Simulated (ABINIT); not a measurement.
# GaN (F-43m): G0W0 in ABINIT against the plane-wave cutoff

Wanted: the cheapest plane-wave cutoff that holds the gap of GaN (F-43m).

Calculated with ABINIT 10.8.3; PBE and many-body steps on it, plane waves.

## Step 1: Set-up

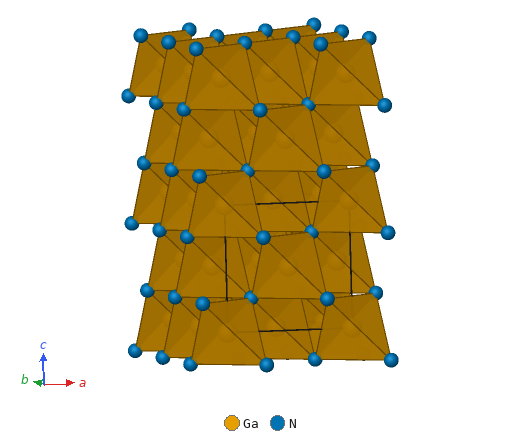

Start, viewed slightly off an axis; gallium orange, nitrogen blue. 1×2×2 cells are drawn. This picture shows the conventional cell, with its axes. Some periodic images of atoms are drawn too.

The cell and positions are those that the Materials Project relaxed with its own functionals (PBE, PBE+U or r2SCAN), kept fixed. This is not the form that GaN usually takes at ambient conditions.

## Step 2: Empty states on the mesh, 6×6×6 mesh, 432 bands

This step: ABINIT 10.8.3; DFT, PBE, plane waves, norm-conserving pseudopotentials.

The sums over transitions need many empty states on a uniform mesh; this step solves for them.

run.abi

```
acell 3*1.0 Angstrom
rprim 
  0.000000000000 2.253500607500 2.253500607500
  2.253500607500 0.000000000000 2.253500607500
  2.253500607500 2.253500607500 0.000000000000
ntypat 2
znucl 31 7
natom 2
typat 1 2
xred 
  0.000000000000 0.000000000000 0.000000000000
  0.750000000000 0.750000000000 0.750000000000
pp_dirpath "pseudos"
pseudos "Ga.upf, N.upf"
ecut 36
ngkpt 6 6 6
nshiftk 1
shiftk 0 0 0
kptopt 1
chksymbreak 0
irdden 1
istwfk *1
nband 432
prtvol 0
optdriver 6
gwr_task "HDIAGO"
paral_kgb 0
occopt 1
indata_prefix "in"
outdata_prefix "out"
tmpdata_prefix "tmp"
```

The run is started by

```bash
$ OMP_NUM_THREADS=1 mpirun -n 8 abinit run.abi > log
```

What it wrote:

```text
.Version 10.8.3 of ABINIT. v10.8.2 released Aug 2026.

 Symmetries : space group F-4 3 m (#216); Bravais cF (face-center cubic)
[... echo of the input left out ...]
== DATASET  1 ==================================================================
-   mpi_nproc: 8, omp_nthreads: 1 (-1 if OMP is not activated)

--- !DatasetInfo
iteration_state: {dtset: 1, }
dimensions: {natom: 2, nkpt: 16, mband: 432, nsppol: 1, nspinor: 1, nspden: 1, mpw: 1639, }
cutoff_energies: {ecut:  36.0, pawecutdg:  -1.0, }
[...]
Direct band gap semiconductor
 Fundamental gap:     1.759 (eV)
   VBM:     5.322 (eV) at k: [ 0.0000E+00,  0.0000E+00,  0.0000E+00]
   CBM:     7.081 (eV) at k: [ 0.0000E+00,  0.0000E+00,  0.0000E+00]
 Direct gap:         1.759 (eV) at k: [ 0.0000E+00,  0.0000E+00,  0.0000E+00]

== END DATASET(S) ==============================================================
================================================================================

 -outvars: echo values of variables after computation  --------
           etotal      0.0000000000E+00
            nband         432
             nkpt          16
          spgroup         216
 [... the other variables as echoed above ...]

 Calculation completed.
```

Elapsed: 10 s, on 8 MPI ranks of Arm Neoverse V2, shared host; peak memory 1.6 GiB.

This step gave:

```
gap                                                           : 1.759 eV
k of the valence top                                          : 0, 0, 0
k of the conduction bottom                                    : 0, 0, 0
least direct gap                                              : 1.759 eV
k points computed                                             : 16
lowest point of the top converged band, above the valence top : 381.1904 eV
```

On this mesh the gap is 1.759 eV.

The density comes from a self-consistent run that is not shown.

## Step 3: Empty states on the mesh, 6×6×6 mesh, 122 bands

Edit run.abi of step 2 so:

```diff
@@ -14,3 +14,3 @@
 pseudos "Ga.upf, N.upf"
-ecut 36
+ecut 22
 ngkpt 6 6 6
@@ -22,3 +22,3 @@
 istwfk *1
-nband 432
+nband 122
 prtvol 0
```

What it wrote:

```text
[banner, memory and clock lines left out]
.Version 10.8.3 of ABINIT. v10.8.2 released Aug 2026.

 Symmetries : space group F-4 3 m (#216); Bravais cF (face-center cubic)
[... echo of the input left out ...]
== DATASET  1 ==================================================================
-   mpi_nproc: 8, omp_nthreads: 1 (-1 if OMP is not activated)

--- !DatasetInfo
iteration_state: {dtset: 1, }
dimensions: {natom: 2, nkpt: 16, mband: 122, nsppol: 1, nspinor: 1, nspden: 1, mpw: 778, }
cutoff_energies: {ecut:  22.0, pawecutdg:  -1.0, }
[...]
Integrated=    1.8000E+01

 === KS gaps after direct diagonalization ===
 Direct band gap semiconductor
 Fundamental gap:     1.627 (eV)
   VBM:     5.450 (eV) at k: [ 0.0000E+00,  0.0000E+00,  0.0000E+00]
   CBM:     7.077 (eV) at k: [ 0.0000E+00,  0.0000E+00,  0.0000E+00]
 Direct gap:         1.627 (eV) at k: [ 0.0000E+00,  0.0000E+00,  0.0000E+00]

== END DATASET(S) ==============================================================

 -outvars: echo values of variables after computation  --------
           etotal      0.0000000000E+00
            nband         122
             nkpt          16
          spgroup         216
 [... the other variables as echoed above ...]

 Calculation completed.
```

Elapsed: 2.9 s, on 8 MPI ranks; peak memory 0.1 GiB; 23 s of CPU time.

This step gave:

```yaml
gap: 1.627 eV
k_of_the_valence_top: 0, 0, 0
k_of_the_conduction_bottom: 0, 0, 0
least_direct_gap: 1.627 eV
k_points_computed: 16
lowest_point_of_the_top_converged_band_above_the_valence_top: 139.1109 eV
```

On this mesh the gap is 1.627 eV.

## Step 4: Empty states on the mesh, 6×6×6 mesh, 122 bands

Edit run.abi of step 3 so:

```diff
@@ -14,3 +14,3 @@
 pseudos "Ga.upf, N.upf"
-ecut 22
+ecut 29
 ngkpt 6 6 6
```

What it wrote:

```text
[banner, memory and clock lines left out]
.Version 10.8.3 of ABINIT. v10.8.2 released Aug 2026.

 Symmetries : space group F-4 3 m (#216); Bravais cF (face-center cubic)
[... echo of the input left out ...]
== DATASET  1 ==================================================================
-   mpi_nproc: 8, omp_nthreads: 1 (-1 if OMP is not activated)

--- !DatasetInfo
iteration_state: {dtset: 1, }
dimensions: {natom: 2, nkpt: 16, mband: 122, nsppol: 1, nspinor: 1, nspden: 1, mpw: 1167, }
cutoff_energies: {ecut:  29.0, pawecutdg:  -1.0, }
[...]
Integrated=    1.8000E+01

 === KS gaps after direct diagonalization ===
 Direct band gap semiconductor
 Fundamental gap:     1.737 (eV)
   VBM:     5.344 (eV) at k: [ 0.0000E+00,  0.0000E+00,  0.0000E+00]
   CBM:     7.081 (eV) at k: [ 0.0000E+00,  0.0000E+00,  0.0000E+00]
 Direct gap:         1.737 (eV) at k: [ 0.0000E+00,  0.0000E+00,  0.0000E+00]

== END DATASET(S) ==============================================================

 -outvars: echo values of variables after computation  --------
           etotal      0.0000000000E+00
            nband         122
             nkpt          16
          spgroup         216
 [... the other variables as echoed above ...]

 Calculation completed.
```

Run time: 4.8 s. Hardware: 8 MPI ranks; peak memory 1 GiB; 38 s of CPU time.

Numbers from this step:

```
gap                                                           : 1.737 eV
k of the valence top                                          : 0, 0, 0
k of the conduction bottom                                    : 0, 0, 0
least direct gap                                              : 1.737 eV
k points computed                                             : 16
lowest point of the top converged band, above the valence top : 138.4930 eV
```

On this mesh the gap is 1.737 eV.

## Step 5: Empty states on the mesh, 6×6×6 mesh, 122 bands

Edit run.abi of step 4 so:

```diff
@@ -14,3 +14,3 @@
 pseudos "Ga.upf, N.upf"
-ecut 29
+ecut 45
 ngkpt 6 6 6
```

What it wrote:

```text
[banner, memory and clock lines left out]
.Version 10.8.3 of ABINIT. v10.8.2 released Aug 2026.

 Symmetries : space group F-4 3 m (#216); Bravais cF (face-center cubic)
[... echo of the input left out ...]
== DATASET  1 ==================================================================
-   mpi_nproc: 8, omp_nthreads: 1 (-1 if OMP is not activated)

--- !DatasetInfo
iteration_state: {dtset: 1, }
dimensions: {natom: 2, nkpt: 16, mband: 122, nsppol: 1, nspinor: 1, nspden: 1, mpw: 2252, }
cutoff_energies: {ecut:  45.0, pawecutdg:  -1.0, }
[...]
Integrated=    1.8000E+01

 === KS gaps after direct diagonalization ===
 Direct band gap semiconductor
 Fundamental gap:     1.758 (eV)
   VBM:     5.322 (eV) at k: [ 0.0000E+00,  0.0000E+00,  0.0000E+00]
   CBM:     7.081 (eV) at k: [ 0.0000E+00,  0.0000E+00,  0.0000E+00]
 Direct gap:         1.758 (eV) at k: [ 0.0000E+00,  0.0000E+00,  0.0000E+00]

== END DATASET(S) ==============================================================

 -outvars: echo values of variables after computation  --------
           etotal      0.0000000000E+00
            nband         122
             nkpt          16
          spgroup         216
 [... the other variables as echoed above ...]

 Calculation completed.
```

Wall time 19 s (8 MPI ranks); peak memory 2.6 GiB.

This step gave:

- gap: 1.758 eV
- k of the valence top: 0, 0, 0
- k of the conduction bottom: 0, 0, 0
- least direct gap: 1.758 eV
- k points computed: 16
- lowest point of the top converged band, above the valence top: 138.3365 eV

On this mesh the gap is 1.758 eV.

## Step 6: Screening, 6×6×6 mesh, 114 bands, screening to 261.2 eV

The RPA dielectric matrix is built and inverted for each q.

This step: RPA screening on PBE, plane waves, norm-conserving pseudopotentials.

Edit run.abi of step 5 so:

```diff
@@ -14,3 +14,3 @@
 pseudos "Ga.upf, N.upf"
-ecut 45
+ecut 22
 ngkpt 6 6 6
@@ -20,10 +20,11 @@
 chksymbreak 0
-irdden 1
 istwfk *1
-nband 122
-prtvol 0
-optdriver 6
-gwr_task "HDIAGO"
-paral_kgb 0
 occopt 1
+irdwfk 1
+optdriver 3
+nband 114
+ecuteps 9.6
+inclvkb 2
+awtr 1
+symchi 1
 indata_prefix "in"
```

What it wrote:

```text
.Version 10.8.3 of ABINIT. v10.8.2 released Aug 2026.

 Symmetries : space group F-4 3 m (#216); Bravais cF (face-center cubic)
[... echo of the input left out ...]
== DATASET  1 ==================================================================
-   mpi_nproc: 8, omp_nthreads: 1 (-1 if OMP is not activated)

--- !DatasetInfo
iteration_state: {dtset: 1, }
dimensions: {natom: 2, nkpt: 16, mband: 114, nsppol: 1, nspinor: 1, nspden: 1, mpw: 778, }
cutoff_energies: {ecut:  22.0, pawecutdg:  -1.0, }
electrons: {nelect:   1.80000000E+01, charge:   0.00000000E+00, occopt:   1.00000000E+00, tsmear:   1.00000000E-02, }

 SCREENING: Calculation of the susceptibility and dielectric matrices

 Based on a program developped by R.W. Godby, V. Olevano, G. Onida, and L. Reining.
 Incorporated in ABINIT by V. Olevano, G.-M. Rignanese, and M. Torrent.
.Using double precision arithmetic ; gwpc =  8

[... cell and pseudopotentials left out ...]
--------------------------------------------------------------------------------

 ==== K-mesh for the wavefunctions ====
 Number of points in the irreducible wedge :    16
[... list of points left out ...]
 Together with 24 symmetry operations and time-reversal symmetry
 yields   216 points in the full Brillouin Zone.

 ==== Q-mesh for the screening function ====
 Number of points in the irreducible wedge :    16
[... list of points left out ...]
 Together with 24 symmetry operations and time-reversal symmetry
 yields   216 points in the full Brillouin Zone.

 setmesh: FFT mesh size selected  =    24x   24x   24
          total number of points  =        13824

 vcoul_init : cutoff-mode = AUXILIARY_FUNCTION
 q-points for optical limit:   1
     1)      0.000010    0.000020    0.000030

- screening: taking advantage of time-reversal symmetry
- Maximum band index for partially occupied states nbvw = 9
- Remaining bands to be divided among processors   nbcw = 105
- Number of bands treated by each node ~13

 Number of electrons calculated from density =   18.0000; Expected =   18.0000
 average of density, n =  0.116539
 r_s =    1.2700
 omega_plasma =   32.9300 [eV]

 calculating chi0 at frequencies [eV] :
  1    0.000000E+00    0.000000E+00
  2    0.000000E+00    3.293002E+01

--------------------------------------------------------------------------------
  q-point number  1        q = ( 0.000000, 0.000000, 0.000000) [r.l.u.]
--------------------------------------------------------------------------------
[... chi0 elements left out ...]
 For q-point:  0.000010 0.000020 0.000030
  dielectric constant =   6.8068
  dielectric constant without local fields =   7.3238

  Average fulfillment of the sum rule on Im[epsilon] for q-point    1 :     87.41  [%]
[... wings left out ...]
  q-point number  2        q = ( 0.166667, 0.000000, 0.000000) [r.l.u.]
--------------------------------------------------------------------------------
[... chi0 elements left out ...]
  Average fulfillment of the sum rule on Im[epsilon] for q-point    2 :    118.99  [%]

 [... 14 further q-points ...]
```

Run time: 54 s. Hardware: 8 MPI ranks; peak memory 1.3 GiB.

This step gave:

| Property | Result |
| --- | --- |
| ε∞ with local fields, on this mesh, along the program's q direction | 6.807 |
| the same without local fields | 7.324 |
| plasma frequency | 32.93 eV |
| plane waves in the screening matrix | 229 |

Local fields lower ε∞ by 7 %.

## Step 7: 22 Ha

This step: G0W0 on PBE, plane waves, norm-conserving pseudopotentials.

Edit run.abi of step 6 so:

```diff
@@ -23,8 +23,15 @@
 irdwfk 1
-optdriver 3
+optdriver 4
 nband 114
+gwcalctyp 0
+ecutsigx 22
+symsigma 1
+nkptgw 1
+kptgw 
+  0.0000000000 0.0000000000 0.0000000000
+bdgw 
+  7 13
 ecuteps 9.6
-inclvkb 2
-awtr 1
-symchi 1
+irdscr 1
+ppmodel 1
 indata_prefix "in"
```

What it wrote:

```text
.Version 10.8.3 of ABINIT. v10.8.2 released Aug 2026.

 Symmetries : space group F-4 3 m (#216); Bravais cF (face-center cubic)
[... echo of the input left out ...]
== DATASET  1 ==================================================================
-   mpi_nproc: 8, omp_nthreads: 1 (-1 if OMP is not activated)

--- !DatasetInfo
iteration_state: {dtset: 1, }
dimensions: {natom: 2, nkpt: 16, mband: 114, nsppol: 1, nspinor: 1, nspden: 1, mpw: 778, }
cutoff_energies: {ecut:  22.0, pawecutdg:  -1.0, }
electrons: {nelect:   1.80000000E+01, charge:   0.00000000E+00, occopt:   1.00000000E+00, tsmear:   1.00000000E-02, }

 SIGMA: Calculation of the GW corrections

 Based on a program developped by R.W. Godby, V. Olevano, G. Onida, and L. Reining.
 Incorporated in ABINIT by V. Olevano, G.-M. Rignanese, and M. Torrent.
.Using double precision arithmetic ; gwpc =  8

[... cell and pseudopotentials left out ...]
--------------------------------------------------------------------------------

 ==== K-mesh for the wavefunctions ====
 Number of points in the irreducible wedge :    16
[... list of points left out ...]
 Together with 24 symmetry operations and time-reversal symmetry
 yields   216 points in the full Brillouin Zone.

 ==== Q-mesh for screening function ====
 Number of points in the irreducible wedge :    16
[... list of points left out ...]
 Together with 24 symmetry operations and time-reversal symmetry
 yields   216 points in the full Brillouin Zone.

 vcoul_init : cutoff-mode = AUXILIARY_FUNCTION
 q-points for optical limit:   1
     1)      0.000010    0.000020    0.000030
 setmesh: FFT mesh size selected  =    25x   25x   25
          total number of points  =        15625

 Number of electrons calculated from density =   18.0000; Expected =   18.0000
 average of density, n =  0.116539
 r_s =    1.2700
 omega_plasma =   32.9300 [eV]

 === KS Band Gaps ===
  >>>> For spin  1
   Minimum direct gap =   1.6268 [eV], located at k-point      :   0.0000  0.0000  0.0000
   Fundamental gap    =   1.6268 [eV], Top of valence bands at :   0.0000  0.0000  0.0000
                                       Bottom of conduction at :   0.0000  0.0000  0.0000
 SIGMA fundamental parameters:
 PLASMON POLE MODEL  1
 number of plane-waves for SigmaX                  749
 number of plane-waves for SigmaC and W            229
 number of plane-waves for wavefunctions           749
 number of bands                                   114
 number of independent spin polarizations            1
 number of spinorial components                      1
 number of k-points in IBZ                          16
 number of q-points in IBZ                          16
 number of symmetry operations                      24
 number of k-points in BZ                          216
 number of q-points in BZ                          216
 number of frequencies for dSigma/dE                 9
 frequency step for dSigma/dE [eV]                0.25
 number of omega for Sigma on real axis              0
 max omega for Sigma on real axis  [eV]           0.00
 zcut for avoiding poles [eV]                     0.10

 EPSILON^-1 parameters (SCR file):
 dimension of the eps^-1 matrix on file            229
 dimension of the eps^-1 matrix used               229
 number of plane-waves for wavefunctions           749
 number of bands                                   114
 number of q-points in IBZ                          16
 number of frequencies                               2
 number of real frequencies                          1
 number of imag frequencies                          1

 matrix elements of self-energy operator (all in [eV])

 Perturbative Calculation

--- !SelfEnergy_ee
iteration_state: {dtset: 1, }
kpoint     : [   0.000,    0.000,    0.000, ]
spin       : 1
KS_gap     :    1.627
QP_gap     :    1.908
Delta_QP_KS:    0.282
data: !SigmaeeData |
     Band     E0 <VxcDFT>   SigX SigC(E0)      Z dSigC/dE  Sig(E)    E-E0       E
        7   5.450 -18.214 -21.034   2.614   0.796  -0.256 -18.378  -0.164   5.287
        8   5.450 -18.214 -21.034   2.614   0.796  -0.256 -18.378  -0.164   5.287
        9   5.450 -18.214 -21.034   2.614   0.796  -0.256 -18.378  -0.164   5.287
       10   7.077 -14.014 -10.156  -3.714   0.819  -0.220 -13.896   0.118   7.195
       11  15.621 -12.327  -7.438  -4.825   0.839  -0.192 -12.274   0.053  15.674
       12  15.621 -12.327  -7.438  -4.825   0.839  -0.192 -12.274   0.053  15.674
       13  15.621 -12.327  -7.438  -4.825   0.839  -0.192 -12.274   0.053  15.674

== END DATASET(S) ==============================================================
================================================================================

 -outvars: echo values of variables after computation  --------
           etotal      0.0000000000E+00
            nband         114
             nkpt          16
          spgroup         216
 [... the other variables as echoed above ...]

 Calculation completed.
```

The job ended after 5.4 s (8 MPI ranks; peak memory 1.1 GiB).

Numbers from this step:

```
G0W0 gap on the points computed              : 1.908 eV
starting gap on the mesh                     : 1.627 eV
k of the valence top                         : 0, 0, 0
k of the conduction bottom                   : 0, 0, 0
Z at the valence top                         : 0.796
Z at the conduction bottom                   : 0.819
least direct G0W0 gap on the computed points : 1.908 eV
```

(Part 1 of 2 ends here.)

[Paths, hosts, dates, memory and timing lines, banners, echoed tables and standing remarks are left out of the program output.]

[Logs are printed without paths, hosts, clocks, repeated set-up lines and the standing remarks that a program may print on its own settings, such as how far it seeks lower states.]

[Runs of the session that timed out or met a known fault of the program may be left out.]

[Hosts, paths, dates, database ids (printed as entryN), source tags and the programs' standing remarks are cut or masked in the printed files.]

[G0W0 gaps are taken among the corrected bands and points alone; a level outside them can change the order at an edge.]

[Where the unnamed code stands beside ABINIT at settings called matched, ABINIT's density can come from a denser mesh and the files from another edition; pairs whose starting gaps differed by over 0.03 eV were left out, so agreement reads better than it is.]
